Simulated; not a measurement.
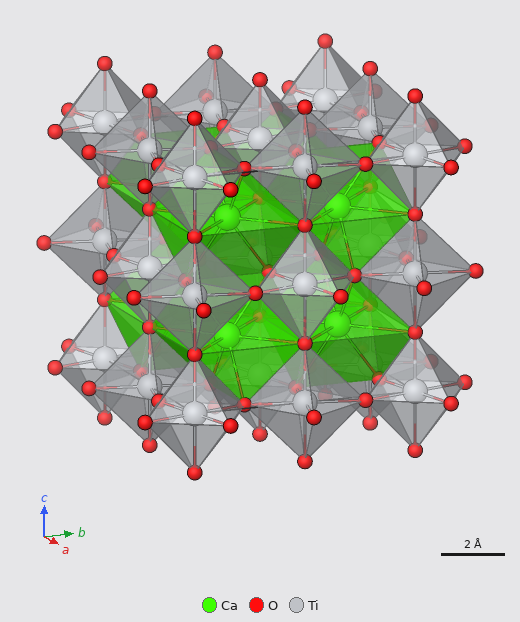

**Figure 1.** The structure as given in the input (polyhedral view of the cell of the calculation, seen slightly off an axis; polyhedra are completed across the faces of the cell). An atom can appear more than once, as a periodic image.

CaTiO₃: single-point calculation (part 1 of 2)

CaTiO₃ (40 atoms in the cell), computed with DFT PBE+U, scalar-relativistic, plane waves, PAW, Ueff = 5 eV on Ti d, no spin polarisation.

The structure derives from a Materials Project entry. It belongs to a series of runs on one base structure; here: all 8 sites taken by Ca.

The program's output
```
Ca: projections on atomic orbitals take those of the free atom [Ne] 3s2 3p6 4s2, of charge +0.00 (hamiltonian.pseudopotentials.projection_atoms); the dataset's partial waves leave at most 2.9e-7 of an orbital's norm unspanned inside its sphere
O: projections on atomic orbitals take those of the free atom [He] 2s2 2p4, of charge +0.00 (hamiltonian.pseudopotentials.projection_atoms); the dataset's partial waves leave at most 1.9e-8 of an orbital's norm unspanned inside its sphere
Ti: projections on atomic orbitals take those of the free atom [Ne] 3s2 3p6 3d2 4s2, of charge +0.00 (hamiltonian.pseudopotentials.projection_atoms); the dataset's partial waves leave at most 4.1e-7 of an orbital's norm unspanned inside its sphere
Engine: dft, aarch64-unknown-linux-gnu
Pseudopotentials: kind: paw
Pseudopotential: Ca, paw, valence charge 10, recommended cutoff 420 eV (normal), Ca.paw
Pseudopotential: O, paw, valence charge 6, recommended cutoff 420 eV (normal), O.paw
Pseudopotential: Ti, paw, valence charge 12, recommended cutoff 420 eV (normal), Ti.paw
Functional definition: PBE
  parameter kappa = 0.804
  parameter beta = 0.06672455060314922
  exchange = pbe_x(kappa = kappa, mu = beta*pi^2/3)
  correlation = pbe_c(beta = beta)
Crystal: 40 atoms, lattice volume = 462.638 Å³
Basis set: ecut = 420 eV, 9079 PW (Γ), exchange–correlation on 108×108×108 points (8 copies of the dense FFT grid, shifted against one another)
Bands: 200, of which v1, the nominal top of the filled ones, is band 160 counted from 1 (159 counted from 0)
Symmetry: 64 space group operations
Space group: I4/mcm (ITA 140), of the structure as read, at distance tolerance 7.7e-5 Å
k-points: 18 of 64
Non-local potential: Ca, projectors of the file, l = 0: 3, l = 1: 2, l = 2: 2
Non-local potential: O, projectors of the file, l = 0: 2, l = 1: 2, l = 2: 1
Non-local potential: Ti, projectors of the file, l = 0: 3, l = 1: 2, l = 2: 3, l = 3: 1
PAW form: soft (Blöchl's): semilocal exchange-correlation on the pseudo side does not see the compensation charge
PAW one-centre angular grid: Ca, 110 points (default); XC on 64 Gauss nodes
PAW one-centre angular grid: O, 110 points (default); XC on 64 Gauss nodes
PAW one-centre angular grid: Ti, 590 points (default); XC on 64 Gauss nodes
Initial density: superposition of atomic densities (chi_scale 0.1, normalization cell, long waves of neutral atoms under a Hubbard term (reshape's long-wave potential 0.00 eV rms, cloud 2.42 Å wide))
Initial wavefunctions: pseudopotential atomic-orbital guess
Functional: x = pbe(κ = 0.804, μ = 0.2195149727645171), c = pbe(β = 0.06672455060314922)
SCF iter   1: F=—  HF=-48189.377869 eV  |F-HF|=—  |Δ(HF+E_count)|=         —  Δρ=7.35e-2  dr2=3.24e1  ethr=3.10e-3  ⟨swp⟩=12.3  Hψ=20836  notcnv=0
preconditioner: auto → Resta (q_TF=auto, 2.566 Å⁻¹)  ε∞=4.7  [insulator: Δε(μ)=3.872 eV  Ē_g=13.968 eV  σ=0.050 eV  W_gap=1.00  n_scr=130 (ndim 8)  ℏωp=26.7 eV  f_vac=0.000  D(μ)=0.00/eV (n_scr^D=0)  ε∞_Penn≈4.7]
SCF iter   2: F=—  HF=-48182.436346 eV  |F-HF|=—  |Δ(HF+E_count)|=    6.94e0  Δρ=3.67e-2  dr2=4.93e0  ethr=3.10e-3  ⟨swp⟩=3.2  Hψ=7168  notcnv=0  defer=569
SCF iter   3: F=—  HF=-48182.040849 eV  |F-HF|=—  |Δ(HF+E_count)|=   3.95e-1  Δρ=1.63e-2  dr2=1.24e0  ethr=1.54e-3  ⟨swp⟩=2.6  Hψ=5994  notcnv=0  defer=569
SCF iter   4: F=—  HF=-48182.139677 eV  |F-HF|=—  |Δ(HF+E_count)|=   9.88e-2  Δρ=7.56e-3  dr2=1.91e-1  ethr=3.89e-4  ⟨swp⟩=3.0  Hψ=6033  notcnv=0  defer=569
SCF iter   5: F=—  HF=-48182.178483 eV  |F-HF|=—  |Δ(HF+E_count)|=   3.88e-2  Δρ=1.95e-3  dr2=1.61e-2  ethr=5.97e-5  ⟨swp⟩=2.0  Hψ=5239  notcnv=0  defer=569
SCF iter   6: F=—  HF=-48182.184144 eV  |F-HF|=—  |Δ(HF+E_count)|=   5.66e-3  Δρ=9.10e-4  dr2=3.21e-3  ethr=5.03e-6  ⟨swp⟩=2.0  Hψ=4852  notcnv=0  defer=569
SCF iter   7: F=—  HF=-48182.184114 eV  |F-HF|=—  |Δ(HF+E_count)|=   3.02e-5  Δρ=2.58e-4  dr2=2.89e-4  ethr=1.00e-6  ⟨swp⟩=2.0  Hψ=4815  notcnv=0  defer=569
SCF iter   8: F=—  HF=-48182.184280 eV  |F-HF|=—  |Δ(HF+E_count)|=   1.66e-4  Δρ=5.83e-5  dr2=1.52e-5  ethr=9.03e-8  ⟨swp⟩=2.0  Hψ=4329  notcnv=0  defer=569
SCF iter   9: F=—  HF=-48182.185247 eV  |F-HF|=—  |Δ(HF+E_count)|=   9.67e-4  Δρ=1.32e-5  dr2=1.04e-6  ethr=4.76e-9  ⟨swp⟩=2.0  Hψ=5245  notcnv=0  defer=569
SCF iter  10: F=-48182.185248 eV  HF=-48182.185248 eV  |F-HF|=1.64e-9  |Δ(HF+E_count)|=   9.00e-7  Δρ=2.98e-6  dr2=5.41e-8  ethr=3.13e-11  ⟨swp⟩=19.6  Hψ=22800  notcnv=0
SCF 1 converged in 10 iterations: F = -48182.185248 eV  dr2 = 5.41e-8
  greatest PAW one-centre occupation: 0.999 electrons in one spin orbital (limit 2), on the Ti atom at site 35 (counted from 0), in its partial waves of l = 0
```

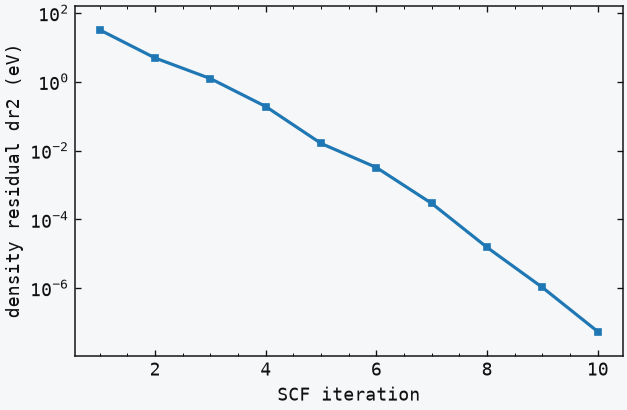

**Figure 2.** Convergence of the self-consistent field: density residual dr2 against the SCF iteration. The residual falls at every step.

```
SCF converged after 10 iterations
Free energy (F): -48182.185248 eV
Harris-Foulkes:  -48182.185248 eV  (|F-HF|=1.64e-9)
Internal energy: -48182.185248 eV  (E = F + TS)
E sigma→0 (E₀):  -48182.185248 eV
Fermi energy:    10.496208 eV
--- Per-component energies (eV) ---
  E_band       = -2289.145717
  E_kinetic    = 8620.552921
  E_local      = -19262.754968  (includes V_loc(G=0)·N_el)
  E_nonlocal   = 1659.035617
  E_hartree    = 7002.694351
  E_xc         = -3679.092823
  E_vxc        = -4645.219883  (∫ρ·V_xc dr)
  E_hubbard    = 32.710135  (on-site DFT+U / exact-exchange correction)
  E_vhub       = 22.700269  (the Hubbard potential's part of the band-sum identity)
  E_paw        = -19008.825646  (= ΣΔE_a)
  E_vpaw       = -2688.922757  (= ΣTr[D̂ρ^β])
  E_aug_tail   = 0.060511  (compensation charges beyond the density's cutoff)
  E_ewald      = -23546.565346
  E_smearing   = -0.000000  (= −TS)
  E_closure    = 0.000000  (closes the sum)
  Σ components = -48182.185248   (vs F -48182.185248, Δ=0.00e0)
--- Forces (eV/Å), atoms counted from 1 ---
  atom   1  Ca    -0.00000000     0.00000000     0.00000000
  atom   2  Ca    -0.00000000    -0.00000000     0.00000000
  atom   3  Ca    -0.00000000    -0.00000000     0.00000000
  atom   4  Ca    -0.00000000    -0.00000000     0.00000000
  atom   5  Ca     0.00000000     0.00000000     0.00000000
  atom   6  Ca     0.00000000    -0.00000000     0.00000000
  atom   7  Ca     0.00000000    -0.00000000     0.00000000
  atom   8  Ca     0.00000000     0.00000000    -0.00000000
  atom   9  O      0.00000000    -0.00000000    -0.00000000
  atom  10  O      0.00000000    -0.00000000     0.00000000
  atom  11  O      0.00000000     0.00000000     0.00000000
  atom  12  O      0.00000000    -0.00000000    -0.00000000
  atom  13  O     -0.00000000    -0.00000000     0.00000000
  atom  14  O     -0.00000000     0.00000000     0.00000000
  atom  15  O     -0.00000000    -0.00000000     0.00000000
  atom  16  O     -0.00000000    -0.00000000     0.00000000
  atom  17  O     -0.00000695    -0.00000695    -0.00000000
  atom  18  O     -0.00000695    -0.00000695     0.00000000
  atom  19  O     -0.00000695    -0.00000695    -0.00000000
  atom  20  O     -0.00000695    -0.00000695    -0.00000000
  atom  21  O      0.00000695     0.00000695     0.00000000
  atom  22  O      0.00000695     0.00000695     0.00000000
  atom  23  O      0.00000695     0.00000695     0.00000000
  atom  24  O      0.00000695     0.00000695     0.00000000
  atom  25  O      0.00000695    -0.00000695    -0.00000000
  atom  26  O      0.00000695    -0.00000695    -0.00000000
  atom  27  O      0.00000695    -0.00000695    -0.00000000
  atom  28  O      0.00000695    -0.00000695    -0.00000000
  atom  29  O     -0.00000695     0.00000695     0.00000000
  atom  30  O     -0.00000695     0.00000695     0.00000000
  atom  31  O     -0.00000695     0.00000695     0.00000000
  atom  32  O     -0.00000695     0.00000695     0.00000000
  atom  33  Ti     0.00000000     0.00000000    -0.00000000
  atom  34  Ti     0.00000000     0.00000000    -0.00000000
  atom  35  Ti     0.00000000     0.00000000    -0.00000000
  atom  36  Ti     0.00000000     0.00000000     0.00000000
  atom  37  Ti     0.00000000     0.00000000     0.00000000
  atom  38  Ti     0.00000000     0.00000000     0.00000000
  atom  39  Ti     0.00000000     0.00000000     0.00000000
  atom  40  Ti     0.00000000     0.00000000     0.00000000
  max |Σ_I F_I| component: 9.01e-18 eV/Å
--- Stress (GPa, compression-positive) ---
        0.003306       0.000000      -0.000000
       -0.000000       0.003306      -0.000000
       -0.000000      -0.000000       0.009697
  P = ⅓ Tr σ = 0.0054 GPa (0.054 kbar)
--- Band table (eV; the first three rows and the last of 18) ---
  k-point 0: bands = ["-48.5934", "-48.5911", "-48.5906", "-48.5906", "-48.5900", "-48.5900", "-48.5894", "-48.5894", "-29.3731", "-29.3666", "-29.3664", "-29.3664", "-29.3520", "-29.3484", "-29.3477", "-29.3477", "-24.8479", "-24.8470", "-24.8470", "-24.8437", "-24.8079", "-24.8079", "-24.8072", "-24.8072", "-24.8067", "-24.8067", "-24.8038", "-24.8038", "-24.7955", "-24.7928", "-24.7928", "-24.7903", "-24.7488", "-24.7488", "-24.7465", "-24.7465", "-24.7463", "-24.7463", "-24.7440", "-24.7440",
      "-10.7340", "-10.7180", "-10.7180", "-10.5923", "-10.5923", "-10.5783", "-10.5783", "-10.5763", "-10.5763", "-10.5319", "-10.4861", "-10.4861", "-10.4344", "-10.4344", "-10.4228", "-10.4228", "-10.3930", "-10.3930", "-10.3798", "-10.3798", "-10.3139", "-10.2977", "-10.2977", "-10.2855", "-8.2361", "-7.5036", "-7.4658", "-7.4658", "-7.2881", "-7.2507", "-7.2507", "-7.1166", "-7.0518", "-7.0120", "-6.9834", "-6.9834", "-6.9483", "-6.9483", "-6.9393", "-6.8207",
      "-6.8065", "-6.8065", "-6.7080", "-6.7080", "-6.6157", "-6.6157", "-6.5723", "-6.5723", "4.6022", "4.6022", "4.6122", "4.8093", "4.8837", "4.8837", "4.9085", "4.9101", "4.9101", "4.9622", "5.1323", "5.1323", "5.2371", "5.2511", "5.2622", "5.3888", "5.4657", "5.4657", "6.1493", "6.2871", "6.2871", "6.3320", "6.3320", "6.3441", "6.3441", "6.4349", "6.4349", "6.5605", "6.5605", "6.5916", "6.5916", "6.6405",
      "6.7259", "6.7259", "6.8741", "6.8741", "7.0551", "7.0551", "7.2305", "7.2305", "7.2809", "7.2858", "7.2858", "7.4595", "7.4595", "7.4719", "7.4719", "7.4940", "7.4940", "7.5670", "7.5670", "7.5953", "7.7183", "7.7183", "7.9165", "8.1926", "8.1926", "8.2706", "8.4018", "8.4018", "8.4912", "8.4912", "8.6495", "8.6895", "8.8492", "8.8492", "8.9280", "8.9280", "8.9797", "8.9797", "9.0360", "9.0360",
      "11.9521", "11.9521", "11.9688", "11.9688", "12.0091", "12.0919", "12.8097", "12.8253", "12.8884", "12.8884", "13.0561", "13.0561", "13.1061", "13.1061", "13.1433", "13.1433", "13.2781", "13.3347", "13.3347", "13.4822", "13.4822", "13.6727", "13.6727", "13.6769", "13.6769", "13.7138", "13.7138", "13.9838", "14.0055", "14.0803", "14.4131", "14.4131", "14.4153", "14.5457", "15.2117", "15.2275", "15.2275", "15.3642", "15.3654", "15.4226"]
```

The PBE+U single point behind this (40 atoms in its input) needed 28 s (wall time) on 8 threads of Arm Neoverse V1, with a peak memory of 4.7 GiB. The command was `dft run input.yaml --threads 8 --pin off --max-ram 14336MiB --backend cpu --events-out ev --progress --plain --runs-dir out`. The host was shared with other jobs. The program was a development build.
